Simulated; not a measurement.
## The (110) face of bcc W (6-atom slab): surface electronic structure

Wanted: the bands by layer, the work function or ionisation potential, and valence spectra of the (110) face of bcc W (6-atom slab). Spin–orbit coupling is left out of the bands unless a step names it.

From the literature, measured:
- Work function, clean W(110), literature thermionic value: 5.25 eV (thermionic emission (literature); single crystal used for calibration; Literature thermionic value used here to calibrate the spectrometer). Quoted in “Viable thermionic emission from graphene-covered metals”, 2012, arxiv:1204.5260.
- Band energy, binding energy below Fermi level of the linear surface-band crossing at kx = 0.80 A^-1, ky = 0 (a figure caption prints 0.84 eV instead): 0.96 eV (spin-resolved time-of-flight momentum microscopy (ARPES); clean W(110) single-crystal surface; Paper is inconsistent: a figure caption reportedly prints 0.84 eV for this crossing; described as an anomalous surface resonance.). “Spin texture of time-reversal symmetry invariant surface states on W(110)”, 2016, pmc:4942615.
- Work function, clean W(110): 5.22 eV (Literature experimental value quoted in the paper's theory part, without source or temperature). Quoted in “Observation of hydrogen-induced Dzyaloshinskii-Moriya interaction and reversible switching of magnetic chirality”, 2021, arxiv:2103.01166.

Main program and level: unnamed code; DFT, PBE, plane-wave PAW, default files, scalar-relativistic.

### 1. The starting structure

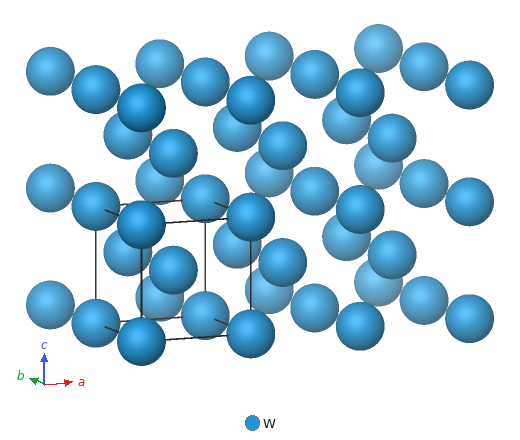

Start, viewed slightly off an axis; tungsten blue. 3×2×2 cells are drawn. This picture shows the conventional cell, with its axes. Some periodic images of atoms are drawn too.

### 2. The crystal that the slab is cut from

The crystal itself, as given and without relaxation, is the reference for what the surface changes.

input.yaml

```yaml
crystal:
  lattice:
    - [-1.582345, 1.582345, 1.582345]
    - [1.582345, -1.582345, 1.582345]
    - [1.582345, 1.582345, -1.582345]
  atoms:
    - { symbol: W, position: [0.0, 0.0, 0.0] }
kpoints:
  mp_grid: { grid: [18, 18, 18] }
scf:
  occupations: { method: fermi_dirac, width: 0.05 }
  n_extra_bands: 12
hamiltonian:
  xc: pbe
  pseudopotentials: { kind: paw }
output:
  forces: true
  stress: true
  efg: { contact_densities: true }
  dos:
    projected: true
    de: 0.05
    e_range: [-30, 12]
    nscf_kmesh: { grid: [24, 24, 24] }
```

Command:

```console
> dft run input.yaml --threads 2 --pin off --max-ram 6144MiB --backend cpu --events-out ev --progress --plain --runs-dir out
```

Numbers of over 12 decimals in the logs are rounded to 6 here.

The log of the run:

```text
scf.n_extra_bands = 12 over 7 filled bands (N_el = 14.0): the run solves 19 bands
W: output.efg is read without spin–orbit coupling, which moves field gradients at and beside such atoms by some per cent and up to a factor of two; PAW files take it under magnetization.noncollinear and magnetization.spin_orbit
Engine: dft, aarch64-unknown-linux-gnu
Pseudopotentials: kind: paw
Pseudopotential: W, paw, valence charge 14, recommended cutoff 420 eV (normal), W.paw
Functional definition: PBE
  parameter kappa = 0.804
  parameter beta = 0.066725
  exchange = pbe_x(kappa = kappa, mu = beta*pi^2/3)
  correlation = pbe_c(beta = beta)
Crystal: 1 atoms, lattice volume = 15.848 Å³
Basis set: ecut = 420 eV, 321 PW (Γ), exchange–correlation on 40×40×40 points (8 copies of the dense FFT grid, shifted against one another)
Bands: 19, of which v1, the nominal top of the filled ones, is band 7 counted from 1 (6 counted from 0)
Symmetry: 48 space group operations
Space group: Im-3m (ITA 229), of the structure as read, at distance tolerance 2.5e-5 Å
k-points: 195 of 5832
Non-local potential: W, projectors of the file, l = 0: 3, l = 1: 2, l = 2: 2, l = 3: 1
PAW form: soft (Blöchl's): semilocal exchange-correlation on the pseudo side does not see the compensation charge
PAW one-centre angular grid: W, 590 points (default); XC on 64 Gauss nodes
Initial density: superposition of atomic densities (neutral atoms: chi_scale 0, normalization atom), corrected by the library's trained network
Initial wavefunctions: pseudopotential atomic-orbital guess
Functional: x = pbe(κ = 0.804, μ = 0.219515), c = pbe(β = 0.066725)
SCF iter   1: F=—  HF=-10384.816139 eV  |F-HF|=—  |Δ(HF+E_count)|=         —  Δρ=1.87e-3  dr2=3.13e-4  ethr=1.77e-3  ⟨swp⟩=5.5  Hψ=17460  notcnv=0  defer=570
preconditioner: auto → none  [metal: Δε(μ)=0.019 eV  Ē_g=22.065 eV  σ=0.050 eV  W_gap=0.09  n_scr=0 (ndim 8)  ℏωp=22.8 eV  f_vac=0.000  D(μ)=0.66/eV (n_scr^D=0)]
SCF iter   2: F=—  HF=-10384.815744 eV  |F-HF|=—  |Δ(HF+E_count)|=   3.94e-4  Δρ=7.95e-4  dr2=2.70e-5  ethr=2.24e-6  ⟨swp⟩=2.0  Hψ=6372  notcnv=0  defer=730
SCF iter   3: F=—  HF=-10384.815764 eV  |F-HF|=—  |Δ(HF+E_count)|=   1.95e-5  Δρ=4.27e-4  dr2=6.35e-6  ethr=1.93e-7  ⟨swp⟩=1.1  Hψ=2750  notcnv=0  defer=730
SCF iter   4: F=—  HF=-10384.815774 eV  |F-HF|=—  |Δ(HF+E_count)|=   9.95e-6  Δρ=3.89e-5  dr2=1.99e-7  ethr=4.53e-8  ⟨swp⟩=2.1  Hψ=3260  notcnv=0  defer=730
iter 5 did not close the SCF: its close was put off for the readings that it lacked (scf_convergence_deferred on its scf_iter line)
SCF iter   5: F=-10384.815774 eV  HF=-10384.815774 eV  |F-HF|=2.02e-8  |Δ(HF+E_count)|=   6.04e-8  Δρ=1.75e-5  dr2=3.83e-8  ethr=1.42e-9  ⟨swp⟩=1.1  Hψ=2727  notcnv=0  defer=730
SCF iter   6: F=-10384.815774 eV  HF=-10384.815774 eV  |F-HF|=1.33e-10  |Δ(HF+E_count)|=   1.28e-8  Δρ=1.22e-6  dr2=2.02e-10  ethr=2.74e-10  ⟨swp⟩=6.8  Hψ=16195  notcnv=0
SCF 1 converged in 6 iterations: F = -10384.815774 eV  dr2 = 2.02e-10
  greatest PAW one-centre occupation: 1.000 electrons in one spin orbital (limit 2), on the W atom at site 0 (counted from 0), in its partial waves of l = 0
NSCF: frozen V_eff on 413 k-points
SCF converged after 6 iterations
Free energy (F): -10384.815774 eV
Harris-Foulkes:  -10384.815774 eV  (|F-HF|=1.33e-10)
Internal energy: -10384.810578 eV  (E = F + TS)
E sigma→0 (E₀):  -10384.813176 eV
Entropy (-TS):   -0.005196 eV (-5.196 meV/atom)
Fermi energy:    22.627025 eV
--- Per-component energies (eV) ---
  E_band       = -81.239346
  E_kinetic    = 450.430546
  E_local      = -598.416234  (includes V_loc(G=0)·N_el)
  E_nonlocal   = 0.362702
  E_hartree    = 215.200378
  E_xc         = -267.147812
  E_vxc        = -239.064532  (∫ρ·V_xc dr)
  E_paw        = -8562.471422  (= ΣΔE_a)
  E_vpaw       = -124.952889  (= ΣTr[D̂ρ^β])
  E_aug_tail   = -0.000058  (compensation charges beyond the density's cutoff)
  E_ewald      = -1622.768677
  E_smearing   = -0.005196  (= −TS)
  E_closure    = -0.000000  (closes the sum)
  Σ components = -10384.815774   (vs F -10384.815774, Δ=0.00e0)
--- Forces (eV/Å), atoms counted from 1 ---
  atom   1  W     -0.00000000     0.00000000     0.00000000
  max |Σ_I F_I| component: 1.48e-31 eV/Å
--- Stress (GPa, compression-positive) ---
        5.668744      -0.000000      -0.000000
        0.000000       5.668744       0.000000
       -0.000000      -0.000000       5.668744
  P = ⅓ Tr σ = 5.6687 GPa (56.687 kbar)
--- PAW observables at the nuclei: V_zz in 10²¹ V/m², potentials from the cell's mean, atoms counted from 1 ---
  atom   1  W  V_zz =    +0.000000   η = 0.0000   by run symmetry: forbidden
            electrostatic potential = -14821.580298 V   contact ρ = 8822103.781402 e/Å³
--- Band table (eV; the first three rows and the last of 195) ---
  k-point 0: bands = [... 3 lower, -15.0729, 12.9978, 21.3915, 21.3915, 21.3915, 24.8820, 24.8820, 37.1412, ... 8 higher]
  k-point 1: bands = [... 3 lower, -15.0731, 13.1479, 21.3002, 21.3719, 21.5367, 24.7340, 24.8833, 37.2692, ... 8 higher]
  k-point 2: bands = [... 3 lower, -15.0737, 13.5814, 21.0479, 21.2855, 21.9672, 24.4171, 24.8945, 37.5909, ... 8 higher]
  k-point 194: bands = [... 3 lower, -15.9782, 16.7887, 16.7887, 27.7926, 27.7926, 27.7926, 30.8775, 30.8775, ... 8 higher]
```

It took 5 s on 2 threads of Arm Neoverse V1, shared host; peak memory 0.4 GiB.

Reading the cycles: dr2 is the Hartree energy of the density residual (eV), the measure of convergence; HF is the Harris–Foulkes estimate of the energy, which meets the free energy F at convergence.

This step gave:

```
free energy                                    : -10384.8158 eV
energy at zero smearing                        : -10384.8132 eV
smearing term TS                               : 0.005196 eV
Fermi energy                                   : 22.63 eV
symmetry operations                            : 48
pressure                                       : 5.669 GPa
zero of energy                                 : Fermi level
share of occupied states in no projected shell : 0.0247 of the occupied states in the window
DOS at the Fermi level                         : 0.4046 states/eV/cell
```

The DOS has structure finer than the step of the table below, so its rows give means over 2 eV, whole bins alone (the curve runs from -11.1 to 12.0 eV). Peaks (eV: height): total -4.8: 1.17, -3.3: 2.24, -2.0: 2.08, 3.1: 3.18; W 5d -4.8: 1.00, -3.3: 2.18, -2.0: 1.79, 3.1: 3.01; W 6s -6.2: 0.243, -2.0: 0.195, 8.5: 0.191, 9.9: 0.196; W 6p* -2.0: 0.102, 8.1: 0.157.

* holds the states left over by the projection beside any projected weight of its own. DOS against E, zero at the Fermi level; means over each step; values in states/eV/cell:

| E (eV) | total | W 5d | W 6s | W 6p* |
| --- | --- | --- | --- | --- |
| -10 | 0.00962 | 2.8e-5 | 0.00951 | 9.1e-5 |
| -8 | 0.0934 | 0.00672 | 0.0840 | 0.00261 |
| -6 | 0.555 | 0.360 | 0.185 | 0.0103 |
| -4 | 1.02 | 0.949 | 0.0516 | 0.0211 |
| -2 | 1.13 | 0.999 | 0.0802 | 0.0555 |
| 0 | 0.520 | 0.459 | 0.0229 | 0.0388 |
| 2 | 1.11 | 1.08 | 0.0179 | 0.0198 |
| 4 | 0.912 | 0.763 | 0.103 | 0.0461 |
| 6 | 0.321 | 0.181 | 0.0706 | 0.0692 |
| 8 | 0.315 | 0.0668 | 0.126 | 0.123 |
| 10 | 0.402 | 0.0388 | 0.157 | 0.206 |

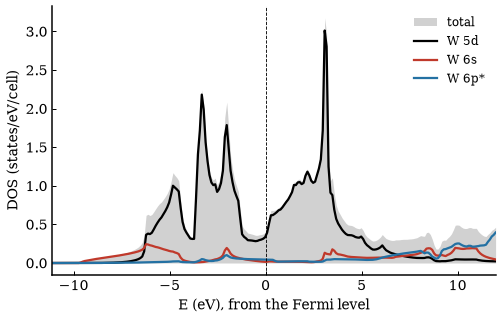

DOS, plotted against E.

Maxima picked by a test of local sharpness, so broad peaks and shoulders can be missing; peaks within 0.45 eV of a curve's cut are left out. Valence peaks, by row:

| photon energy (eV) | binding energy (eV) | height (% of the maximum within 13 eV) | main shell | its share (%) |
| --- | --- | --- | --- | --- |
| 21.2 | 4.75 | 53.99 | W 5d | 99.73 |
| 21.2 | 3.25 | 100 | W 5d | 99.76 |
| 21.2 | 2.05 | 94.88 | W 5d | 99.44 |
| 150 | 4.75 | 58.28 | W 5d | 91.48 |
| 150 | 3.25 | 100 | W 5d | 98.77 |
| 150 | 2.05 | 98.76 | W 5d | 94.58 |
| 400 | 4.75 | 57.99 | W 5d | 91.9 |
| 400 | 3.25 | 100 | W 5d | 98.73 |
| 400 | 2.05 | 98.63 | W 5d | 94.66 |
| 1487 | 4.75 | 55.59 | W 5d | 96.53 |
| 1487 | 3.25 | 100 | W 5d | 99.42 |
| 1487 | 2.05 | 96.29 | W 5d | 97.64 |
| 5415 | 4.75 | 58.04 | W 5d | 91.67 |
| 5415 | 3.25 | 100 | W 5d | 98.57 |
| 5415 | 2.05 | 98.86 | W 5d | 94.29 |

The spectra weight each projected shell by its atomic cross section (Dirac–Hartree–Slater) and angular factor, for linear light with the analyser at 0° from the polarisation. Broadening, on top of any smearing of the DOS itself: a Gaussian of 0.2 eV and a Lorentzian of 0.1 eV plus 0.08 times the binding energy (full widths), Fermi edge at 20 K. Curves are cut 10 eV under the photon energy, above any shell that the free atom's threshold puts out of reach, or at the lower edge of the window: 11.2 eV at 21.2 eV, 11.2 eV at 150 eV, 11.2 eV at 400 eV, 11.2 eV at 1486.7 eV and 11.2 eV at 5414.7 eV. Dipole terms alone, which is rough above 3 keV; no background, satellites or final-state effects.

Share of each shell in the spectrum's area (%), by photon energy:

| shell | 21.2 eV | 150 eV | 400 eV | 1486.7 eV | 5414.7 eV |
| --- | --- | --- | --- | --- | --- |
| W 6s | 0.1 | 8.8 | 8.2 | 3.5 | 8.3 |
| W 5d | 99.5 | 91.0 | 91.3 | 96.2 | 91.0 |

At this lattice the functional leaves a pressure of 5.7 GPa, which widens the bands against the functional's own equilibrium. At the Fermi level the DOS is 0.40 states/eV a cell, and on the broadened curves W 5d holds 86 % of the total there.

(Part 1 of 3 ends here.)

[Logs are printed without paths, hosts, clocks, repeated set-up lines and the standing remarks that a program may print on its own settings, such as how far it seeks lower states.]

[Hosts, paths, dates, database ids (printed as entryN), source tags and the programs' standing remarks are cut or masked in the printed files.]

[Maps of the electrostatic potential energy from the program leave out the sawtooth potential of an applied field or a dipole correction, so their vacuum need not be flat; work functions include it.]
